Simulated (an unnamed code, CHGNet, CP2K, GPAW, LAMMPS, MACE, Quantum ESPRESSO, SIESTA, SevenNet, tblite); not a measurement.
# Glassy 77Na2O-23TiO2 (mol %) (66 atoms) in tblite

Aim: run glassy 77Na2O-23TiO2 (mol %) (66 atoms) in tblite and see how near its forces come to a plane-wave reference.

Program: tblite 0.8.0. Level of theory: the method is named at each step. Results are calculated unless marked as measured.

## 1. Starting point

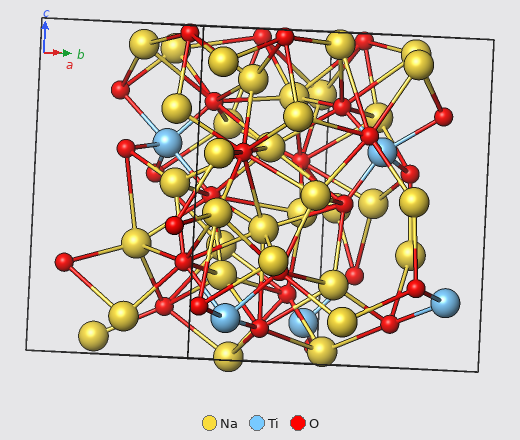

The starting structure, seen slightly off an axis (sodium yellow, titanium blue, oxygen red). Some periodic images of atoms are drawn too.

The cell holds 66 atoms: 34 Na, 5 Ti and 27 O. Cell: a = 9.229 Å, b = 9.229 Å, c = 9.229 Å, α = 90.0°, β = 90.0°, γ = 90.0°. 66 atoms (34 Na, 5 Ti, 27 O) placed at random at 3.15 g/cm³, melted at 4000 K for 10 ps at fixed volume with the Morse and Coulomb pair potential with partial charges (Pedone, Malavasi, Menziani, Cormack and Segre, J. Phys. Chem. B 110, 11780 (2006)). Quenched from 4000 K to 300 K at 10 K/ps and fixed volume, held 10 ps at zero pressure.

The yardstick, on the same geometry:

* method: Kohn-Sham DFT, PBE, SSSP efficiency 1.3.0 pseudopotentials, plane waves (Quantum ESPRESSO 7.5); sssp-pbe-1.3.0-efficiency, cutoffs 60/480 Ry, Γ point
* r.m.s. force component: 0.6926 eV/Å
* longest force: 3.616 eV/Å
* pressure: 7.694 GPa
* gap (highest filled to lowest empty level): 2.301 eV
* time: 3.9 min on 2 MPI ranks of Arm Neoverse V1, shared host
* CPU time: 7.9 min

## 2. GFN1-xTB

Method: GFN1-xTB tight binding, diagonalisation.

Input file run.py:

```python
import numpy as np
from ase.io import read
from tblite.ase import TBLite

atoms = read("structure.xyz")
atoms.calc = TBLite(method="GFN1-xTB", electronic_temperature=580, accuracy=1.0, max_iterations=250, mixer_damping=0.4, verbosity=1)
energy = atoms.get_potential_energy()
forces = atoms.get_forces()
print(f"energy {energy:.6f} eV")
print("forces (eV/A)")
for i, (a, f) in enumerate(zip(atoms, forces)):
    print(f"{i:4d} {a.symbol:2s} {f[0]:10.5f} {f[1]:10.5f} {f[2]:10.5f}")
stress = -atoms.get_stress(voigt=False) * 160.21766
print("stress (GPa, compression positive)")
for row in stress:
    print(" ".join(f"{x:10.4f}" for x in row))
print("charges (e)")
print(np.array2string(atoms.get_charges(), precision=4, suppress_small=True, max_line_width=110, threshold=100000))
```

Input file structure.xyz:

```xyz
66
Lattice="9.22896 0.00000 0.00000 0.00000 9.22896 0.00000 0.00000 0.00000 9.22896" Properties=species:S:1:pos:R:3 pbc="T T T"
Na 2.27669 2.06424 3.11071
Na 0.89761 9.11415 4.33669
Na 3.38149 4.21302 2.34056
Na 8.96354 2.71654 2.81225
Na 1.27849 5.32280 3.16443
Na 5.12060 4.49506 3.67922
Na 5.43613 8.89395 8.70817
Na 2.33013 1.98450 8.63443
Na 6.60083 5.82597 8.88657
Na 8.93899 7.10621 4.61909
Na 8.12970 1.30055 5.72703
Na 4.58605 4.88341 5.95452
Na 0.54802 8.68224 7.45709
Na 3.50784 1.08680 1.07850
Na 3.27065 8.98559 6.90548
Na 4.27615 7.01004 0.35144
Na 7.52492 4.76260 4.67788
Na 5.44139 1.37991 6.90280
Na 6.24311 6.16771 2.21726
Na 2.66874 4.94211 0.08417
Na 8.74361 5.11912 1.20650
Na 3.44969 6.63119 4.17232
Na 2.83421 6.54186 7.36637
Na 0.16898 2.02465 0.47972
Na 5.19147 9.15771 3.13129
Na 6.77599 2.08141 4.06628
Na 7.74337 1.50875 8.26712
Na 3.09373 9.06598 4.51259
Na 5.14505 3.92988 7.81148
Na 0.70325 5.68762 6.53687
Na 0.37257 4.08612 8.55921
Na 4.28427 2.08187 4.84059
Na 8.14650 7.48598 8.43121
Na 7.92546 3.86906 6.84595
Ti 6.03611 2.91192 1.16091
Ti 1.61525 7.85274 1.11883
Ti 7.93128 8.80997 1.86370
Ti 1.75101 3.19387 5.92813
Ti 6.14667 7.57670 5.95997
O 2.51120 4.18921 7.14340
O 1.71696 7.47195 5.59450
O 2.00555 9.19020 2.49117
O 6.43775 7.91153 1.20438
O 7.27122 3.68309 9.03045
O 2.43534 1.51023 5.72352
O 1.41102 3.53349 1.39440
O 7.98527 0.06580 3.66436
O 4.81973 2.19123 2.66283
O 6.10708 3.18602 5.77973
O 7.18207 8.89136 7.02232
O 2.74248 6.66986 1.89424
O 0.05141 9.07216 0.48175
O 4.96389 6.89126 7.16223
O 7.13214 3.94114 2.51978
O 5.79985 6.63470 4.47106
O 7.27297 1.36192 1.46344
[... 6 atom lines left out ...]
O 0.44022 2.35172 7.33509
O 0.24152 3.69694 5.07667
O 7.63992 6.31445 6.39272
O 5.01169 4.58107 0.91911
```

On the command line:

```sh
$ OMP_NUM_THREADS=1 python run.py > output.txt
```

The log of the run:

```text
------------------------------------------------------------
  cycle        total energy    energy error   density error
------------------------------------------------------------
      1     -115.7407362405  -1.1677297E+02   1.0626138E+00
      2     -38.63711393742   7.7103622E+01   2.0405072E+00
      3     -131.2954797988  -9.2658366E+01   6.1875753E-01
      4     -72.00187550919   5.9293604E+01   8.0125620E-01
      5     -128.6540007446  -5.6652125E+01   4.8049054E-01
      6     -136.0199557060  -7.3659550E+00   3.5393528E-01
      7     -142.0498520426  -6.0298963E+00   2.1852764E-01
      8     -142.7936958997  -7.4384386E-01   1.5700996E-01
      9     -143.2583890037  -4.6469310E-01   9.3207353E-02
     10     -143.3427238313  -8.4334828E-02   7.2571918E-02
     11     -143.3791106539  -3.6386823E-02   4.7046113E-02
     12     -143.4169263385  -3.7815685E-02   2.3706968E-02
     13     -143.4273993581  -1.0473020E-02   1.5545089E-02
     14     -143.4288406788  -1.4413207E-03   1.1274004E-02
     15     -143.4307048851  -1.8642063E-03   5.7553787E-03
     16     -143.4310123809  -3.0749584E-04   5.6668108E-03
     17     -143.4313541485  -3.4176757E-04   3.2269877E-03
     18     -143.4314858361  -1.3168757E-04   1.0165717E-03
     19     -143.4315038437  -1.8007680E-05   1.9044896E-04
     20     -143.4315045137  -6.6994161E-07   1.7318599E-04
     21     -143.4315050127  -4.9901709E-07   2.4670327E-05
     22     -143.4315050259  -1.3198985E-08   1.3351414E-05
------------------------------------------------------------
energy -3902.970051 eV
forces (eV/A)
   0 Na   -1.31239   -0.45150    0.62159
   1 Na   -6.09678    3.23776   -1.56408
   2 Na   -3.17125   -1.23173   -4.01683
   3 Na   -0.54757    0.80814    1.52278
   4 Na   -1.16121    0.50980    0.89901
   5 Na    5.50059   -1.22475    1.50561
   6 Na    2.41445    1.41274    0.57449
   7 Na   -0.77914    2.56969   -6.76370
   8 Na   -2.47849   -3.14205   -0.38647
   9 Na   -2.86939   -1.70864   -0.45413
  10 Na    3.60951   -2.47638    2.67677
  11 Na   -2.93833    4.43548   -4.56078
  12 Na    4.70655    3.54006   -2.71527
  13 Na    4.27650   -3.33839    4.28028
  14 Na    0.23441    1.15948    2.52499
  15 Na   -1.49526   -1.43695    2.31011
  16 Na    0.20152    1.39788   -2.89565
  17 Na    0.99064    0.61132   -0.09580
  18 Na    0.96874    1.53550    0.40560
  19 Na   -0.24509   -0.72294   -0.16070
  20 Na   -1.91732    2.32754    3.77365
  21 Na    0.19312   -0.85860   -0.31041
  22 Na    1.37338    0.52899   -0.68184
  23 Na    1.90607   -2.79286    5.42445
[...]
58 O     0.33262    0.49355    0.31518
  59 O     0.04850    0.27955   -0.09452
  60 O    -0.08199   -0.20498    0.22656
  61 O    -0.50593   -0.60367    0.66557
  62 O     0.23108    0.08159   -0.00854
  63 O     0.82322   -0.12562    0.28682
  64 O    -0.21159    0.32682   -0.13401
  65 O    -0.07705   -0.56040    0.02936
stress (GPa, compression positive)
   26.6041     3.0439     4.2787
    3.0439    18.1649    -6.1625
    4.2787    -6.1625    28.5882
charges (e)
[ 0.4319  0.4602  0.4542  0.46    0.4547  0.4606  0.479   0.4464  0.4455  0.464   0.4374  0.4707  0.4458
  0.4803  0.4471  0.436   0.4354  0.4525  0.4499  0.4528  0.4568  0.4324  0.4478  0.4864  0.4904  0.4877
  0.4939  0.4319  0.4622  0.4439  0.4475  0.4628  0.511   0.4426  0.6896  0.6828  0.642   0.5548  0.6137
 -0.6636 -0.7934 -0.6871 -0.6593 -0.7142 -0.6795 -0.8089 -0.6415 -0.7169 -0.8145 -0.7012 -0.6633 -0.6125
 -0.6747 -0.7035 -0.6588 -0.5977 -0.6963 -0.6956 -0.7142 -0.6106 -0.717  -0.6994 -0.737  -0.6666 -0.711
 -0.7062]
```

Banners, paths, timers and routine set-up lines are dropped from the logs unmarked, and long logs keep their key lines alone; longer cuts are marked.

Compared with the plane-wave run:

```yaml
r_m_s_force_component: 1.901 eV/Å
r_m_s_difference_of_force_components: 1785 meV/Å
longest_difference_of_force_vectors: 8182 meV/Å
force_difference_over_r_m_s_force: 257.7 %
slope_of_forces_against_the_reference_s: 0.9456
correlation_of_force_components: 0.3446
pressure: 24.45 GPa
pressure_difference: 16.76 GPa
```

Length of the force difference by element (eV/Å):

| element | atoms | mean | most |
| --- | --- | --- | --- |
| Na | 34 | 3.5 | 8.2 |
| O | 27 | 1.6 | 3.9 |
| Ti | 5 | 1.1 | 1.7 |

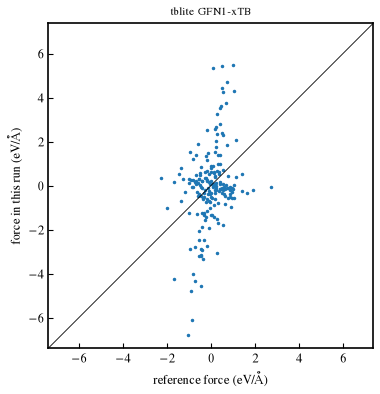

Force components against those of the reference; the line marks equality. Points beyond the frame are left out.

The surroundings of O47, which has 6 bonded neighbours where the commonest count for O is 8, nearest first, numbered as they follow in the input and with coordinates relative to it.

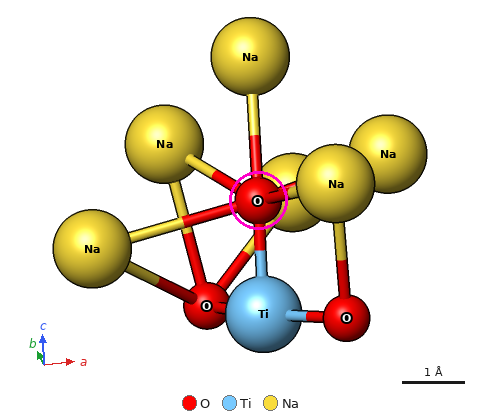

The atoms of the table, within 3.0 Å (arrows a, b, c point along x, y, z); some may hide others; the central atom is ringed.

| atom | x | y | z | distance (Å) | bonds | Mulliken charge (e) | Fx | Fy | Fz (eV/Å) |
| --- | --- | --- | --- | --- | --- | --- | --- | --- | --- |
| O47 | 0.00 | 0.00 | 0.00 | 0.00 | 6 | -0.64 | 0.08 | -0.31 | -0.97 |
| Ti37 | -0.05 | -0.48 | -1.80 | 1.87 | 5 | 0.64 | 0.03 | 0.62 | 0.27 |
| Na2 | 2.14 | -0.18 | 0.67 | 2.25 | 4 | 0.46 | -6.10 | 3.24 | -1.56 |
| Na26 | -1.21 | 2.02 | 0.40 | 2.38 | 5 | 0.49 | -3.20 | 1.37 | -4.24 |
| Na11 | 0.14 | 1.23 | 2.06 | 2.41 | 5 | 0.44 | 3.61 | -2.48 | 2.68 |
| Na10 | 0.95 | -2.19 | 0.95 | 2.57 | 4 | 0.46 | -2.87 | -1.71 | -0.45 |
| O56 | -0.71 | 1.30 | -2.20 | 2.65 | 6 | -0.60 | -0.15 | -0.22 | -0.17 |
| O60 | 1.07 | -2.06 | -1.43 | 2.73 | 5 | -0.61 | 0.05 | 0.28 | -0.09 |
| Na25 | -2.79 | -0.14 | -0.53 | 2.85 | 5 | 0.49 | 2.07 | -0.53 | -1.28 |
| Na4 | 0.98 | 2.65 | -0.85 | 2.95 | 4 | 0.46 | -0.55 | 0.81 | 1.52 |

Atoms are counted from 1 here, from 0 in the log.

Forces lie 258 % from the reference's.

## 3. What came out

```
force difference from the reference : tblite GFN1-xTB, 258 %
```

**Reading.** Tight binding differs by 258 % (tblite GFN1-xTB); it is another model, with fitted parameters of its own, and the xTB methods hold dispersion. tblite GFN1-xTB, at 258 %: too far off to be of use; its pressure misses by +16.8 GPa. Periodic xTB results under one method name differ between programs and library versions. The reference's pressure holds the uncorrected Pulay stress of its 60 Ry basis, so small pressure differences, and their order, may be the reference's own error. The quench rate of 10 K/ps is many orders above laboratory rates, so the cell is likely richer in defects and strain than a real sample. The network of bonds at the start is that of the classical potential that made the cell, and needn't be the one that DFT or experiment would give. The electronic-structure runs sample only Γ, in a cell whose shortest periodic width is 9 Å.

[Also dropped from logs without a mark: logging warnings of Python, and SIESTA's first energy breakdown and zero terms.]

[Logs are printed without paths, hosts, clocks, repeated set-up lines and the standing remarks that a program may print on its own settings, such as how far it seeks lower states.]

[Hosts, paths, dates, database ids (printed as entryN), source tags and the programs' standing remarks are cut or masked in the printed files.]
